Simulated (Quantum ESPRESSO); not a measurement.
# The band structure of MgTe

MgTe, hexagonal, space group P6₃/mmc (No. 194), with a = 4.161 Å and c = 6.820 Å. These bands were calculated in Quantum ESPRESSO with the PBEsol functional (a plane-wave cutoff of 612 eV and 6 × 6 × 4 k-points). Dots are the computed points. Zero is the top of the valence band.

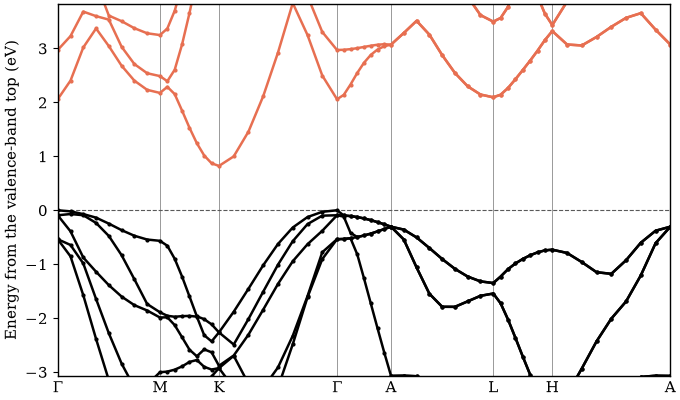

Along this path the valence-band top lies at Γ and the conduction-band bottom at K. That makes an indirect gap of 0.82 eV. Vertical transitions start at 2.06 eV, at Γ. No spin–orbit coupling is included, which for Te changes the bands noticeably. MgTe normally takes another structure (P6₃mc).

| point | highest filled (eV) | lowest empty (eV) | difference (eV) |
| --- | --- | --- | --- |
| Γ | 0.00 | 2.06 | 2.06 |
| M | −0.57 | 2.18 | 2.74 |
| K | −2.27 | 0.82 | 3.09 |
| A | −0.31 | 3.07 | 3.38 |
| L | −1.35 | 2.09 | 3.44 |
| H | −0.73 | 3.32 | 4.05 |

Wall times in the study that this comes from, which may hold more runs than are used here (Quantum ESPRESSO's pw.x, PBEsol, MgTe, 4 atoms, cutoff 45 Ry), all on 8 MPI ranks of Arm Neoverse V1, shared host:

| run | k-mesh | wall time |
| --- | --- | --- |
| SCF | 6×6×4 | 7 s |
| bands at fixed density | – | 13 s |

Each time is that of one step. Some steps read the files of earlier runs, which need not all be listed here.

[This study's Quantum ESPRESSO runs used version 7.5.]
